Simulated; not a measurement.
## Run report: LaZnGa, single-point calculation

System: LaZnGa (P6₃/mmc, 18 atoms in the cell).
Method: DFT, PBEsol, plane waves, PAW, no spin polarisation.

The structure derives from a Materials Project entry.

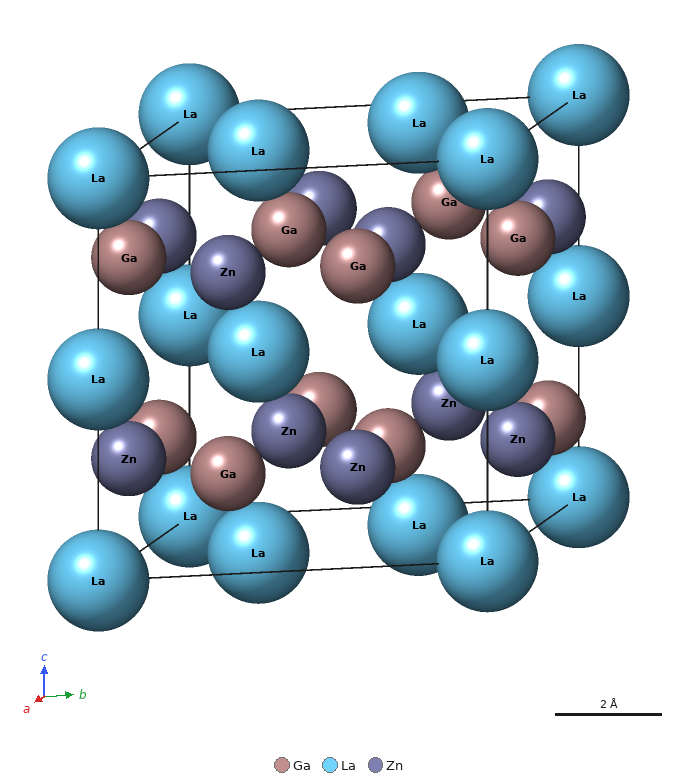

**Figure 1.** The structure as given in the input (spheres-only view of the cell of the calculation, seen slightly off an axis). An atom can appear more than once, as a periodic image.

### Key numbers

| quantity | value |
| --- | --- |
| outcome | converged |
| space group (tolerance 0.01 Å) | P6₃/mmc (194) |
| electrons treated | 216 |
| free energy | −79121.4879 eV |
| Fermi energy | 10.770 eV |
| gap on the k-point mesh | none (metallic) |
| pressure | −0.05 GPa |
| largest force (length of the vector) | under 0.001 eV/Å |
| hardware | 8 threads of AMD EPYC (Zen 3), 24 GiB of memory available, shared host |
| wall time | 2.2 s (CPU time 15 s) |
| peak memory | 1.7 GiB |

Settings chosen away from the usual ones: basis.ecutrho_ratio set to 8; kpoints.mp_grid.grid set to [2, 2, 2] (from [3, 3, 3]). These settings are looser than, or depart from, a standard set-up, so the numbers are not reference values for this system.

### The input
```yaml
crystal:
  lattice:
    - [0.0, -7.7518924387, 0.0]
    - [-6.7133357793, 3.8759462194, 0.0]
    - [0.0, 0.0, -7.7636943382]
  atoms:
    - { symbol: Ga, position: [0.3333333333, 0.3333333333, 0.75] }
    - { symbol: Ga, position: [0.0, 0.6666666667, 0.75] }
    - { symbol: Ga, position: [0.6666666667, 0.0, 0.75] }
    - { symbol: Ga, position: [0.3333333333, 0.0, 0.25] }
    - { symbol: Ga, position: [0.0, 0.3333333333, 0.25] }
    - { symbol: Ga, position: [0.6666666667, 0.6666666667, 0.25] }
    - { symbol: La, position: [0.6666666667, 0.3333333333, 0.5] }
    - { symbol: La, position: [0.3333333333, 0.6666666667, 0.5] }
    - { symbol: La, position: [1.0, 0.0, 0.5] }
    - { symbol: La, position: [0.6666666667, 0.3333333333, 1.0] }
    - { symbol: La, position: [0.3333333333, 0.6666666667, 1.0] }
    - { symbol: La, position: [1.0, 1.0, 1.0] }
    - { symbol: Zn, position: [0.3333333333, 0.3333333333, 0.25] }
    - { symbol: Zn, position: [0.0, 0.6666666667, 0.25] }
    - { symbol: Zn, position: [0.6666666667, 0.0, 0.25] }
    - { symbol: Zn, position: [0.3333333333, 0.0, 0.75] }
    - { symbol: Zn, position: [0.0, 0.3333333333, 0.75] }
    - { symbol: Zn, position: [0.6666666667, 0.6666666667, 0.75] }
basis:
  ecutwfc: 420
  xc_grid: 2
  ecutrho_ratio: 8
kpoints:
  mp_grid: { grid: [2, 2, 2], shift: [0.0, 0.0, 0.0] }
hamiltonian:
  xc: pbesol
scf:
  occupations: { method: gaussian, width: 0.05 }
output:
  forces: true
  eigenvalues: true
  stress: true
```

Launch command:
```bash
dft run input.yaml --threads 8 --pin off --max-ram 14336MiB --backend cpu --events-out ev --progress --plain --runs-dir out
```

### The program's output
```
Engine: dft, x86_64-unknown-linux-gnu
Pseudopotentials: kind: paw
Pseudopotential: Ga, paw, valence charge 13, recommended cutoff 420 eV (normal), Ga.paw
Pseudopotential: La, paw, valence charge 11, recommended cutoff 420 eV (normal), La.paw
Pseudopotential: Zn, paw, valence charge 12, recommended cutoff 420 eV (normal), Zn.paw
Functional definition: PBEsol
  exchange = pbesol_x
  correlation = pbesol_c
Crystal: 18 atoms, lattice volume = 404.031 Å³
Basis set: ecut = 420 eV, 7831 PW (Γ), exchange–correlation on 150×150×150 points (8 copies of the dense FFT grid, shifted against one another)
Bands: 130, of which v1, the nominal top of the filled ones, is band 108 counted from 1 (107 counted from 0)
Symmetry: 72 space group operations
Space group: P63/mmc (ITA 194), of the structure as read, at distance tolerance 7.4e-5 Å
k-points: 4 of 8
Non-local potential: Ga, projectors of the file, l = 0: 2, l = 1: 2, l = 2: 3, l = 3: 1
Non-local potential: La, projectors of the file, l = 0: 3, l = 1: 2, l = 2: 2, l = 3: 3
Non-local potential: Zn, projectors of the file, l = 0: 2, l = 1: 2, l = 2: 3, l = 3: 1
PAW form: soft (Blöchl's): semilocal exchange-correlation on the pseudo side does not see the compensation charge
PAW frozen core: Ga, regenerated for the run's functional, and the local potential with it (the file was generated under x = pbe(κ = 0.804, μ = 0.2195149727645171), c = pbe(β = 0.06672455060314922))
PAW frozen core: La, regenerated for the run's functional, and the local potential with it (the file was generated under x = pbe(κ = 0.804, μ = 0.2195149727645171), c = pbe(β = 0.06672455060314922))
PAW frozen core: Zn, regenerated for the run's functional, and the local potential with it (the file was generated under x = pbe(κ = 0.804, μ = 0.2195149727645171), c = pbe(β = 0.06672455060314922))
PAW one-centre angular grid: Ga, 590 points (default); XC on 64 Gauss nodes
PAW one-centre angular grid: La, 590 points (default); XC on 64 Gauss nodes
PAW one-centre angular grid: Zn, 590 points (default); XC on 64 Gauss nodes
Initial density: superposition of atomic densities (neutral atoms: chi_scale 0, normalization atom), corrected by the library's trained network
Initial wavefunctions: pseudopotential atomic-orbital guess
Functional: x = pbesol(κ = 0.804, μ = 0.12345679012345678), c = pbesol(β = 0.046)
SCF iter   1: F=—  HF=-79121.493732 eV  |F-HF|=—  |Δ(HF+E_count)|=         —  Δρ=3.38e-3  dr2=3.83e-2  ethr=1.77e-3  ⟨swp⟩=8.0  Hψ=2286  notcnv=0  defer=2
preconditioner: auto → Resta (q_TF=auto, 2.458 Å⁻¹)  ε∞=6.5  [insulator: Δε(μ)=0.219 eV  Ē_g=11.271 eV  σ=0.050 eV  W_gap=0.68  n_scr=84 (ndim 8)  ℏωp=26.4 eV  f_vac=0.000  D(μ)=8.48/eV (n_scr^D=58)  ε∞_Penn≈6.5]
SCF iter   2: F=—  HF=-79121.489253 eV  |F-HF|=—  |Δ(HF+E_count)|=   4.48e-3  Δρ=1.92e-3  dr2=1.32e-2  ethr=1.77e-5  ⟨swp⟩=2.0  Hψ=979  notcnv=0  defer=13
SCF iter   3: F=—  HF=-79121.488897 eV  |F-HF|=—  |Δ(HF+E_count)|=   3.56e-4  Δρ=1.16e-3  dr2=4.53e-3  ethr=6.10e-6  ⟨swp⟩=2.0  Hψ=668  notcnv=0  defer=4
automatic band count: iteration 3 solves 125 bands in place of 130: the levels show a gap, and the empty bands left out lie too high to hold charge; the band table lists the bands solved (type scf.n_extra_bands for more)
SCF iter   4: F=—  HF=-79121.487975 eV  |F-HF|=—  |Δ(HF+E_count)|=   9.23e-4  Δρ=2.73e-4  dr2=2.26e-4  ethr=2.10e-6  ⟨swp⟩=2.5  Hψ=837  notcnv=0  defer=4
SCF iter   5: F=—  HF=-79121.487912 eV  |F-HF|=—  |Δ(HF+E_count)|=   6.27e-5  Δρ=1.21e-4  dr2=3.73e-5  ethr=1.05e-7  ⟨swp⟩=2.0  Hψ=811  notcnv=0  defer=4
SCF iter   6: F=—  HF=-79121.487942 eV  |F-HF|=—  |Δ(HF+E_count)|=   3.03e-5  Δρ=3.42e-5  dr2=3.22e-6  ethr=1.73e-8  ⟨swp⟩=2.0  Hψ=777  notcnv=0  defer=4
SCF iter   7: F=—  HF=-79121.487942 eV  |F-HF|=—  |Δ(HF+E_count)|=   1.30e-7  Δρ=6.43e-6  dr2=1.49e-7  ethr=1.49e-9  ⟨swp⟩=2.0  Hψ=816  notcnv=0  defer=4
SCF iter   8: F=-79121.487942 eV  HF=-79121.487942 eV  |F-HF|=2.24e-9  |Δ(HF+E_count)|=   3.65e-8  Δρ=1.40e-6  dr2=9.03e-9  ethr=4.63e-11  ⟨swp⟩=12.8  Hψ=2245  notcnv=0
SCF 1 converged in 8 iterations: F = -79121.487942 eV  dr2 = 9.03e-9
  greatest PAW one-centre occupation: 0.994 electrons in one spin orbital (limit 2), on the Ga atom at site 5 (counted from 0), in its partial waves of l = 2
SCF converged after 8 iterations
Free energy (F): -79121.487942 eV
Harris-Foulkes:  -79121.487942 eV  (|F-HF|=2.24e-9)
Internal energy: -79121.477326 eV  (E = F + TS)
E sigma→0 (E₀):  -79121.482634 eV
Entropy (-TS):   -0.010616 eV (-0.590 meV/atom)
Fermi energy:    10.769672 eV
--- Per-component energies (eV) ---
  E_band       = -47.499845
  E_kinetic    = 2642.468930
  E_local      = -24060.494635  (includes V_loc(G=0)·N_el)
  E_nonlocal   = 6781.850657
  E_hartree    = 10655.020469
  E_xc         = -2067.216755
  E_vxc        = -1561.568228  (∫ρ·V_xc dr)
  E_paw        = -54369.930122  (= ΣΔE_a)
  E_vpaw       = -5159.803547  (= ΣTr[D̂ρ^β])
  E_aug_tail   = 0.000099  (compensation charges beyond the density's cutoff)
  E_ewald      = -18714.155022
  E_core_change = 10.979053  (= ΣΔE_core)
  E_smearing   = -0.010616  (= −TS)
  E_closure    = -0.000000  (closes the sum)
  Σ components = -79121.487942   (vs F -79121.487942, Δ=0.00e0)
--- Forces (eV/Å), atoms counted from 1 ---
  atom   1  Ga     0.00000000    -0.00000000     0.00000000
  atom   2  Ga     0.00000000    -0.00000000    -0.00000000
  atom   3  Ga     0.00000000    -0.00000000    -0.00000000
  atom   4  Ga    -0.00000000     0.00000000     0.00000000
  atom   5  Ga    -0.00000000     0.00000000    -0.00000000
  atom   6  Ga    -0.00000000     0.00000000     0.00000000
  atom   7  La    -0.00000000     0.00000000    -0.00000000
  atom   8  La     0.00000000     0.00000000     0.00000000
  atom   9  La    -0.00000000    -0.00000000     0.00000000
  atom  10  La    -0.00000000    -0.00000000    -0.00000000
  atom  11  La     0.00000000    -0.00000000     0.00000000
  atom  12  La     0.00000000     0.00000000    -0.00000000
  atom  13  Zn     0.00000000    -0.00000000     0.00000000
  atom  14  Zn     0.00000000    -0.00000000     0.00000000
  atom  15  Zn     0.00000000    -0.00000000    -0.00000000
  atom  16  Zn    -0.00000000     0.00000000     0.00000000
  atom  17  Zn    -0.00000000     0.00000000     0.00000000
  atom  18  Zn    -0.00000000     0.00000000    -0.00000000
  max |Σ_I F_I| component: 3.43e-17 eV/Å
--- Stress (GPa, compression-positive) ---
       -1.003887       0.000000      -0.000000
        0.000000      -1.003887      -0.000000
        0.000000       0.000000       1.865792
  P = ⅓ Tr σ = -0.0473 GPa (-0.473 kbar)
--- Band table (eV) ---
  k-point 0: bands = ["-21.5605", "-21.5405", "-21.5405", "-21.5114", "-21.4939", "-21.4939", "-5.7861", "-5.6683", "-5.6683", "-5.4265", "-5.4265", "-5.4265", "-5.4265", "-5.3216", "-5.3216", "-5.3216", "-5.3216", "-5.2191", "-5.2191", "-5.1370", "-5.1370", "-5.0629", "-5.0570", "-5.0570", "-3.3633", "-3.3633", "-3.3613", "-3.3613", "-3.3613", "-3.3613", "-3.3602", "-3.3602", "-3.3580", "-3.3546", "-3.3546", "-3.3505", "-3.3505", "-3.3433", "-3.3419", "-3.3419", "-3.3419", "-3.3419", "-3.3309", "-3.3309", "-3.3280", "-3.3280", "-3.3192", "-3.3192", "-3.3192", "-3.3192", "-3.3176", "-3.3176", "-3.3057", "-3.3057", "2.5907", "3.4418", "3.4418", "3.4418", "3.4418", "3.4551", "3.6081", "3.6081", "3.6791", "3.6791", "3.6966", "3.6966", "3.7224", "3.7224", "3.7281", "3.7281", "3.7281", "3.7281", "3.7296", "3.7296", "3.7296", "3.7296", "3.7422", "3.7422", "3.7691", "3.7691", "3.7757", "3.7757", "3.7775", "3.7775", "3.7971", "4.8281", "5.3657", "5.3657", "5.3657", "5.3657", "6.3186", "6.3186", "6.3186", "6.3186", "7.6115", "7.9859", "7.9859", "9.9061", "9.9061", "10.2344", "10.2344", "10.2344", "10.2344", "10.3849", "10.3849", "10.7049", "11.2535", "11.4348", "11.4348", "11.5066", "11.5066", "12.0892", "12.1724", "12.1724", "12.1724", "12.1724", "12.3705", "12.3705", "12.5055", "12.5055", "12.5055", "12.5055", "12.5485", "12.5732", "12.5732"]
  k-point 1: bands = ["-21.5361", "-21.5361", "-21.5173", "-21.5173", "-21.5173", "-21.5173", "-5.4450", "-5.4450", "-5.3850", "-5.3850", "-5.3850", "-5.3850", "-5.3742", "-5.3742", "-5.3742", "-5.3742", "-5.3636", "-5.3636", "-5.3636", "-5.3636", "-5.1785", "-5.1785", "-5.1785", "-5.1785", "-3.3607", "-3.3607", "-3.3607", "-3.3607", "-3.3560", "-3.3560", "-3.3560", "-3.3560", "-3.3536", "-3.3536", "-3.3536", "-3.3536", "-3.3491", "-3.3491", "-3.3427", "-3.3427", "-3.3427", "-3.3427", "-3.3256", "-3.3256", "-3.3256", "-3.3256", "-3.3211", "-3.3211", "-3.3211", "-3.3211", "-3.3206", "-3.3206", "-3.3206", "-3.3206", "3.1640", "3.1640", "3.4537", "3.4537", "3.4537", "3.4537", "3.6431", "3.6431", "3.6431", "3.6431", "3.7013", "3.7013", "3.7013", "3.7013", "3.7334", "3.7334", "3.7334", "3.7334", "3.7426", "3.7426", "3.7426", "3.7426", "3.7468", "3.7468", "3.7468", "3.7468", "3.7660", "3.7660", "3.7660", "3.7660", "3.9976", "3.9976", "5.3987", "5.3987", "5.3987", "5.3987", "6.3148", "6.3148", "6.3148", "6.3148", "9.0771", "9.0771", "9.0771", "9.0771", "9.4408", "9.4408", "10.4660", "10.4660", "10.4660", "10.4660", "10.5550", "10.5550", "10.5550", "10.5550", "10.9633", "10.9633", "10.9633", "10.9633", "11.6464", "11.6464", "12.1543", "12.1543", "12.1543", "12.1543", "12.4458", "12.4458", "12.7098", "12.7098", "12.7098", "12.7098", "12.9306"]
  k-point 2: bands = ["-21.5494", "-21.5494", "-21.5427", "-21.5017", "-21.5017", "-21.4959", "-5.7195", "-5.7195", "-5.6800", "-5.5336", "-5.4050", "-5.4050", "-5.3850", "-5.2832", "-5.2832", "-5.2703", "-5.2679", "-5.2679", "-5.2170", "-5.1985", "-5.1985", "-5.0591", "-5.0591", "-5.0570", "-3.3718", "-3.3638", "-3.3638", "-3.3591", "-3.3591", "-3.3528", "-3.3522", "-3.3522", "-3.3500", "-3.3499", "-3.3495", "-3.3495", "-3.3461", "-3.3461", "-3.3446", "-3.3430", "-3.3426", "-3.3423", "-3.3389", "-3.3389", "-3.3345", "-3.3345", "-3.3314", "-3.3314", "-3.3313", "-3.3313", "-3.3044", "-3.3044", "-3.2997", "-3.2988", "3.2858", "3.3215", "3.3215", "3.3417", "3.3417", "3.5030", "3.6588", "3.6588", "3.6933", "3.7039", "3.7039", "3.7094", "3.7094", "3.7129", "3.7129", "3.7274", "3.7307", "3.7307", "3.7338", "3.7338", "3.7353", "3.7353", "3.7385", "3.7392", "3.7435", "3.7583", "3.7596", "3.7607", "3.7607", "3.7681", "4.0817", "4.0817", "4.8454", "4.9313", "4.9313", "5.4349", "5.7397", "7.5528", "7.5971", "7.5971", "8.0826", "8.0826", "8.8768", "8.8768", "9.0211", "9.4578", "9.7209", "9.7209", "10.0539", "10.0539", "10.1894", "10.5418", "10.6435", "10.6435", "10.7527", "11.0473", "11.0473", "11.5205", "11.8057", "11.8057", "12.3654", "12.3654", "12.5169", "12.5169", "12.7785", "12.7785", "12.7976", "12.8140", "12.8721", "12.9069", "12.9069"]
  k-point 3: bands = ["-21.5257", "-21.5257", "-21.5257", "-21.5257", "-21.5194", "-21.5194", "-5.4605", "-5.4605", "-5.4126", "-5.4126", "-5.4126", "-5.4126", "-5.3808", "-5.3808", "-5.3366", "-5.3366", "-5.3366", "-5.3366", "-5.2436", "-5.2436", "-5.2331", "-5.2331", "-5.2331", "-5.2331", "-3.3624", "-3.3624", "-3.3624", "-3.3624", "-3.3586", "-3.3586", "-3.3537", "-3.3537", "-3.3502", "-3.3502", "-3.3502", "-3.3502", "-3.3426", "-3.3426", "-3.3400", "-3.3400", "-3.3400", "-3.3400", "-3.3339", "-3.3339", "-3.3339", "-3.3339", "-3.3247", "-3.3247", "-3.3199", "-3.3199", "-3.3198", "-3.3198", "-3.3198", "-3.3198", "3.3576", "3.3576", "3.3576", "3.3576", "3.4044", "3.4044", "3.6895", "3.6895", "3.6895", "3.6895", "3.7051", "3.7051", "3.7051", "3.7051", "3.7173", "3.7173", "3.7273", "3.7273", "3.7302", "3.7302", "3.7302", "3.7302", "3.7425", "3.7425", "3.7425", "3.7425", "3.7511", "3.7511", "3.7610", "3.7610", "4.4899", "4.4899", "4.4899", "4.4899", "5.1391", "5.1391", "6.4362", "6.4362", "7.8133", "7.8133", "7.8133", "7.8133", "9.3704", "9.3704", "9.3704", "9.3704", "9.6789", "9.6789", "10.5384", "10.5384", "10.5384", "10.5384", "10.6727", "10.6727", "11.0528", "11.0528", "11.3783", "11.3783", "11.3783", "11.3783", "12.2544", "12.2544", "12.2554", "12.2554", "12.2554", "12.2554", "12.8432", "12.8432", "12.8432", "12.8432", "12.9357"]
```
